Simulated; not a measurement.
## Run report: Al2O3, single-point calculation

The run: single-point calculation of Al2O3 (P-6m2, 5 atoms in the cell). Method and program: DFT LDA+D3(BJ), scalar-relativistic, plane waves, PAW, PAW set soft_1, no spin polarisation.

The structure derives from a Materials Project entry. Figures and captions count atoms from 1; the log counts them from 0 in places.

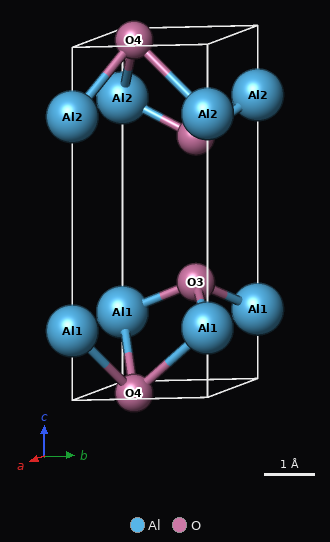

The structure (ball-and-stick view of the cell of the calculation, seen slightly off an axis; atoms are numbered from 1 in the order of the input). Near neighbours in the crystal (not all of them lie inside the picture): Al has 6 O at 1.72 to 2.11 Å; O has 3 Al at 1.72 Å; O has 6 Al at 2.11 Å.

### Summary

| quantity | value |
| --- | --- |
| outcome | converged |
| space group (tolerance 0.01 Å) | P-6m2 (187) |
| electrons treated | 24 |
| free energy | −2699.4273 eV |
| Fermi energy | 8.694 eV |
| gap on the k-point mesh | 5.72 eV |
| pressure | 11.75 GPa |
| largest force (length of the vector) | 1.133 eV/Å |
| hardware | 1 thread of Arm Neoverse N1, 98 GiB of memory available, shared host |
| wall time | 10 s |
| peak memory | 0.32 GiB |

### Notes

Notes on the run: the PAW datasets were made with another functional; the dispersion correction has no parameters fitted for this combination and takes those fitted for PBE.

### Input file
```yaml
crystal:
  lattice:
    - [2.7371, 0.0, 0.0]
    - [-1.36855, 2.3703981327, 0.0]
    - [0.0, 0.0, 7.1477]
  atoms:
    - { symbol: Al, position: [0.0, 0.0, 0.1965477898] }
    - { symbol: Al, position: [0.0, 0.0, 0.8034522102] }
    - { symbol: O, position: [0.3333333333, 0.6666666667, 0.2931655293] }
    - { symbol: O, position: [0.6666666667, 0.3333333333, 0.0] }
    - { symbol: O, position: [0.3333333333, 0.6666666667, 0.7068344707] }
basis:
  ecutwfc: 520.0
kpoints:
  mp_grid: { grid: [9, 9, 4] }
hamiltonian:
  xc: lda
  pseudopotentials: { kind: paw, paw: { folder: soft_1 } }
  dispersion: d3bj
scf:
  occupations: { method: gaussian, width: 0.05 }
output:
  forces: true
  stress: true
  eigenvalues: true
  write_density: true
  write_potential: true
  elf: true
  volumetric_format: npy
```

Command:
```bash
dft run input.yaml --threads 1 --pin off --max-ram 2048MiB --backend cpu --events-out ev --progress --plain --runs-dir out
```

### Log
```
Warning: [file] the record states the generating functional pbe (its physics header spells it `PBE`), which answers neither for hamiltonian.xc's functional nor for the lda family's — results may be inconsistent (PPs are generated against a specific XC)
Warning: [file] the record states the generating functional pbe (its physics header spells it `PBE`), which answers neither for hamiltonian.xc's functional nor for the lda family's — results may be inconsistent (PPs are generated against a specific XC)
Warning: the engine holds no damping parameters fitted to this dispersion correction and functional, so the run takes those fitted to pbe (hamiltonian.dispersion, under Limitations)
Engine: dft, aarch64-unknown-linux-gnu
Pseudopotentials: kind: paw
Pseudopotential: Al, paw, valence charge 3, recommended cutoff 420 eV (normal), [file]
Pseudopotential: O, paw, valence charge 6, recommended cutoff 420 eV (normal), [file]
Functional definition: SPW92
  exchange = slater_x
  correlation = pw_c
Crystal: 5 atoms, lattice volume = 46.374 Å³
Basis set: ecut = 520 eV, 1215 PW (Γ)
Bands: 17, of which v1, the nominal top of the filled ones, is band 12 counted from 1 (11 counted from 0)
Symmetry: 12 space group operations
Space group: P-6m2 (ITA 187), of the structure as read, at distance tolerance 3.6e-5 Å
k-points: 36 of 324 (time reversal used)
Non-local potential: Al, projectors of the file, l = 0: 2, l = 1: 2, l = 2: 1
Non-local potential: O, projectors of the file, l = 0: 2, l = 1: 2, l = 2: 1
PAW form: soft (Blöchl's): semilocal exchange-correlation on the pseudo side does not see the compensation charge
PAW frozen core: Al, regenerated for the run's functional, and the local potential with it (the file was generated under x = pbe(κ = 0.804, μ = 0.2195149727645171), c = pbe(β = 0.06672455060314922))
PAW frozen core: O, regenerated for the run's functional, and the local potential with it (the file was generated under x = pbe(κ = 0.804, μ = 0.2195149727645171), c = pbe(β = 0.06672455060314922))
PAW one-centre angular grid: Al, 110 points (default); XC on 64 Gauss nodes
PAW one-centre angular grid: O, 110 points (default); XC on 64 Gauss nodes
Initial density: superposition of atomic densities (chi_scale 0.1, normalization cell, long waves kept (reshape's long-wave potential 0.22 eV rms))
Initial wavefunctions: pseudopotential atomic-orbital guess
Functional: x = slater, c = lda
SCF iter   1: F=—  HF=-2701.794543 eV  |F-HF|=—  |Δ(HF+E_count)|=         —  Δρ=1.26e-1  dr2=6.91e0  ethr=3.10e-3  ⟨swp⟩=6.4  Hψ=3739  notcnv=0
preconditioner: auto → none  [insulator: Δε(μ)=6.805 eV  Ē_g=18.156 eV  σ=0.050 eV  W_gap=1.00  n_scr=4 (ndim 8)  ℏωp=26.7 eV  f_vac=0.000  D(μ)=0.00/eV (n_scr^D=0)  ε∞_Penn≈3.2]
SCF iter   2: F=—  HF=-2699.552043 eV  |F-HF|=—  |Δ(HF+E_count)|=    2.24e0  Δρ=3.37e-2  dr2=3.24e-1  ethr=3.10e-3  ⟨swp⟩=3.0  Hψ=1603  notcnv=0  defer=36
SCF iter   3: F=—  HF=-2699.439146 eV  |F-HF|=—  |Δ(HF+E_count)|=   1.13e-1  Δρ=1.19e-2  dr2=3.98e-2  ethr=1.35e-3  ⟨swp⟩=2.6  Hψ=1029  notcnv=0  defer=36
SCF iter   4: F=—  HF=-2699.427600 eV  |F-HF|=—  |Δ(HF+E_count)|=   1.15e-2  Δρ=1.23e-3  dr2=8.60e-4  ethr=1.66e-4  ⟨swp⟩=2.9  Hψ=1100  notcnv=0  defer=36
SCF iter   5: F=—  HF=-2699.427358 eV  |F-HF|=—  |Δ(HF+E_count)|=   2.42e-4  Δρ=4.22e-4  dr2=5.78e-5  ethr=3.58e-6  ⟨swp⟩=2.1  Hψ=927  notcnv=0  defer=36
SCF iter   6: F=—  HF=-2699.427346 eV  |F-HF|=—  |Δ(HF+E_count)|=   1.19e-5  Δρ=1.17e-4  dr2=2.09e-6  ethr=2.41e-7  ⟨swp⟩=2.0  Hψ=924  notcnv=0  defer=36
SCF iter   7: F=-2699.427346 eV  HF=-2699.427346 eV  |F-HF|=1.73e-9  |Δ(HF+E_count)|=   2.34e-7  Δρ=1.23e-5  dr2=2.24e-8  ethr=4.17e-10  ⟨swp⟩=14.5  Hψ=5481  notcnv=0
SCF 1 converged in 7 iterations: F = -2699.427346 eV  dr2 = 2.24e-8
  greatest PAW one-centre occupation: 0.860 electrons in one spin orbital (limit 2), on the O atom at site 4 (counted from 0), in its partial waves of l = 0
SCF converged after 7 iterations
Free energy (F): -2699.427346 eV
Harris-Foulkes:  -2699.427346 eV  (|F-HF|=1.73e-9)
Internal energy: -2699.427346 eV  (E = F + TS)
E sigma→0 (E₀):  -2699.427346 eV
Fermi energy:    8.694238 eV
--- Per-component energies (eV) ---
  E_band       = -14.458556
  E_kinetic    = 571.232598
  E_local      = -1241.731325  (includes V_loc(G=0)·N_el)
  E_nonlocal   = 186.218840
  E_hartree    = 477.051847
  E_xc         = -292.631001
  E_vxc        = -338.984539  (∫ρ·V_xc dr)
  E_paw        = -1349.520283  (= ΣΔE_a)
  E_vpaw       = -145.296603  (= ΣTr[D̂ρ^β])
  E_aug_tail   = 0.000661  (compensation charges beyond the density's cutoff)
  E_ewald      = -1049.361322
  E_disp       = -1.089558  (pairwise vdW)
  E_core_change = 0.402198  (= ΣΔE_core)
  E_smearing   = -0.000000  (= −TS)
  E_closure    = 0.000000  (closes the sum)
  Σ components = -2699.427346   (vs F -2699.427346, Δ=0.00e0)
--- Forces (eV/Å), atoms counted from 1 ---
  atom   1  Al     0.00000000    -0.00000000    -1.13342162
  atom   2  Al    -0.00000000    -0.00000000     1.13342162
  atom   3  O      0.00000000     0.00000000     0.44308610
  atom   4  O      0.00000000    -0.00000000     0.00000000
  atom   5  O      0.00000000     0.00000000    -0.44308610
  max |Σ_I F_I| component: 2.22e-16 eV/Å
--- Stress (GPa, compression-positive) ---
       20.766566       0.000000       0.000000
        0.000000      20.766566       0.000000
        0.000000       0.000000      -6.275792
  P = ⅓ Tr σ = 11.7524 GPa (117.524 kbar)
--- Band table (eV; the first three rows and the last of 36) ---
  k-point 0: bands = ["-13.4513", "-12.2901", "-11.0178", "0.1469", "2.7164", "4.3269", "4.3269", "4.5669", "4.5669", "5.4189", "5.4189", "5.6617", "11.5551", "14.4206", "15.4770", "18.2630", "19.9883"]
  k-point 1: bands = ["-13.4342", "-12.3396", "-10.9783", "-0.0088", "3.1428", "4.3399", "4.3399", "4.5497", "4.5497", "5.2887", "5.4233", "5.4233", "11.8328", "14.2693", "15.2695", "18.5945", "20.0171"]
  k-point 2: bands = ["-13.4161", "-12.3880", "-10.9409", "-0.1418", "3.7465", "4.3552", "4.3552", "4.5301", "4.5301", "4.7224", "5.4277", "5.4277", "12.1598", "14.0231", "15.1335", "18.8933", "20.1222"]
  k-point 35: bands = ["-10.7218", "-10.6892", "-10.6004", "0.0993", "0.1195", "1.2773", "1.4360", "1.4860", "2.6144", "3.9685", "4.1038", "5.7967", "15.4654", "16.5671", "16.8337", "18.1219", "18.5873"]
```

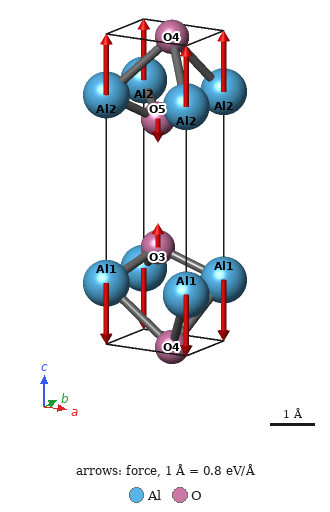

Forces on the atoms as red arrows (ball-and-stick view of the cell of the calculation, seen slightly off an axis; atoms are numbered from 1 in the order of the input). The largest act on Al1, Al2 (1.13 eV/Å); O3, O5 (0.44 eV/Å). The geometry is not a stationary point of this energy.

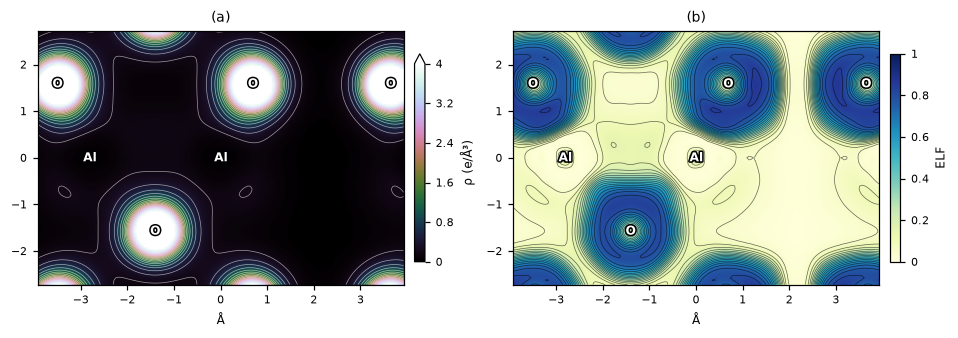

(a) valence charge density (pseudo); (b) electron localisation function on the (110) plane of the conventional cell. Atoms in the plane: Al and O. Al–O (1.72 Å): ρ is about 0.85 e/Å³ halfway; the ELF is about 0.80 at the midpoint. Away from the nuclei the density in this plane falls to 0.01 e/Å³ at its lowest. The fields are those of the smooth PAW valence density.

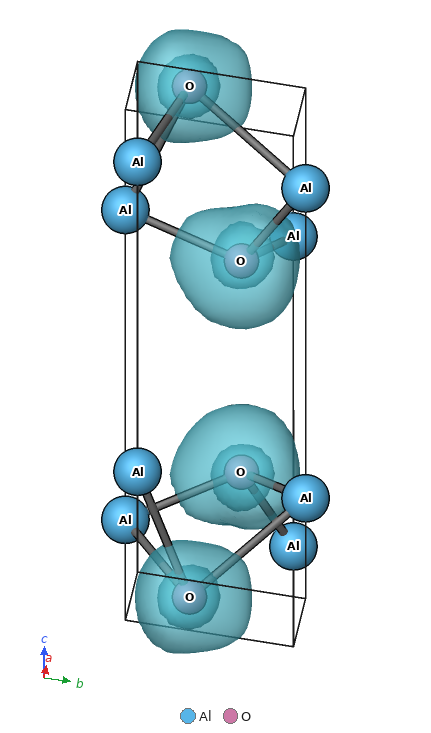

Isosurface of the ELF at 0.75 (cyan), seen at an oblique angle. Only the valence region is drawn (cores and ρ < 0.01 e/Å³ removed). Sticks mark near contacts. The outline is the cell set on symmetry axes. Along the contacts the grid gives the following. Al–O (1.72 Å): the ELF is about 0.80 at the midpoint.
